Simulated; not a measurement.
```
Sc Pt
1.0
     3.24355    0.00000    0.00000
     0.00000    3.24355    0.00000
     0.00000    0.00000    3.24355
Sc Pt
1 1
Direct
  0.50000 0.50000 0.50000
  0.00000 0.00000 0.00000
```

Space group Pm-3m; computed pressure about 8 GPa in this cell; computed without spin polarisation.

Computed with DFT PBE, scalar-relativistic, plane waves, PAW.

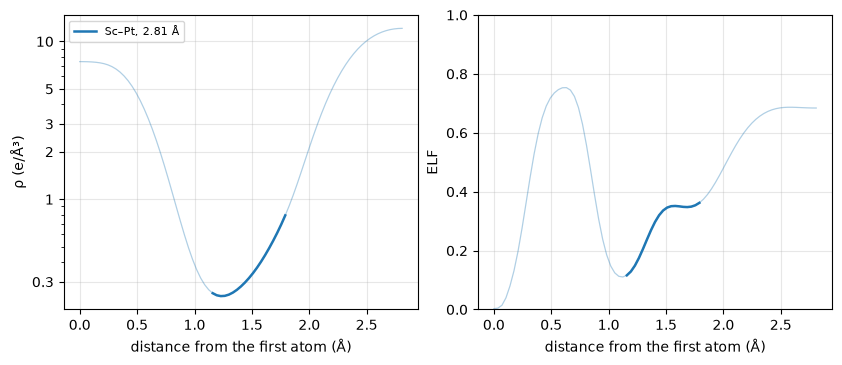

ScPt. Valence electron density and ELF along straight lines between neighbouring atoms. Thin, pale parts lie inside the atomic spheres.

The density is the valence pseudo-density of a PAW calculation; it isn't the true density close to the nuclei.

Q: What can be read from the curves?

A: Sc–Pt (2.81 Å): ρ at the midpoint is about 0.28 e/Å³, with its minimum of 0.24 e/Å³ about 1.2 Å from Sc; the ELF is about 0.30 at the midpoint; no localised pair shows between them.

The PBE single point behind this (2 atoms in its input) took 13 s on one thread of Intel Xeon Platinum 8259CL (Skylake/Cascade Lake), with a peak memory of 0.46 GiB. The host was shared, so the time is rough. The program was a development build.
